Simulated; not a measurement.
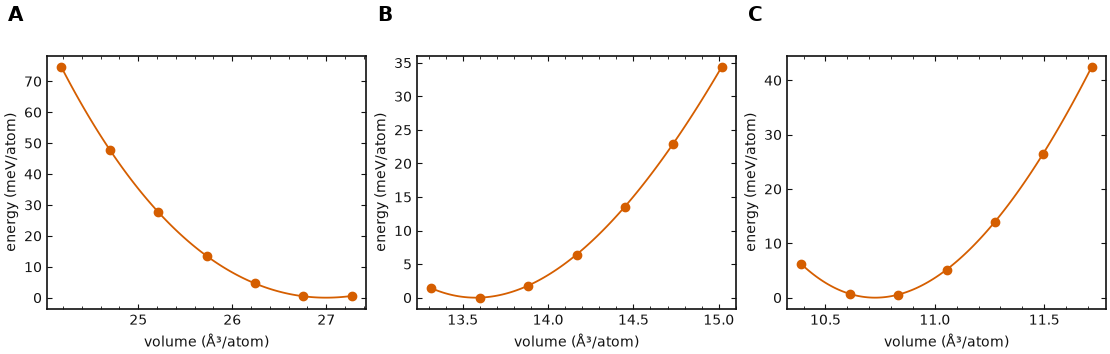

Each panel shows the energy against volume for one of these solids: CaF₂, P4/mmm (No. 123); CuO, Cccm (No. 66); SnSe₂, P-3m1 (No. 164).

How it was computed, with an electronic-structure code: all-electron LAPW DFT, no spin polarisation; energies at scaled volumes of the given cell, shape and fractions fixed, counted from the fit's minimum, third-order Birch-Murnaghan fit. Level: r2SCAN.

### Match the panels to the solids.

A is SnSe₂ (energy from 0.46 meV/atom to 74.59 meV/atom, V0 27 Å³/atom, B0 66 GPa); B is CaF₂ (energy from 0.01 meV/atom to 34.36 meV/atom, V0 13.58 Å³/atom, B0 86.9 GPa); C is CuO (energy from 0.55 meV/atom to 42.43 meV/atom, V0 10.73 Å³/atom, B0 176 GPa).

For CaF₂, limits of the calculation: shape and atomic fractions are frozen while scaling, which makes layered, chain and framework solids too stiff.

For CuO, limits of the calculation: shape and atomic fractions are frozen while scaling, which makes layered, chain and framework solids too stiff.

For SnSe₂, limits of the calculation: shape and atomic fractions are frozen while scaling, which makes layered, chain and framework solids too stiff.

Timing: 3 timed runs behind this (r2SCAN equation of state; inputs of 3 to 4 atoms) took 47 s to 5.4 min of wall time each, on 2 threads of various Arm Neoverse and Intel Xeon processors. The hosts were shared, so the times are rough. The program was a development build.
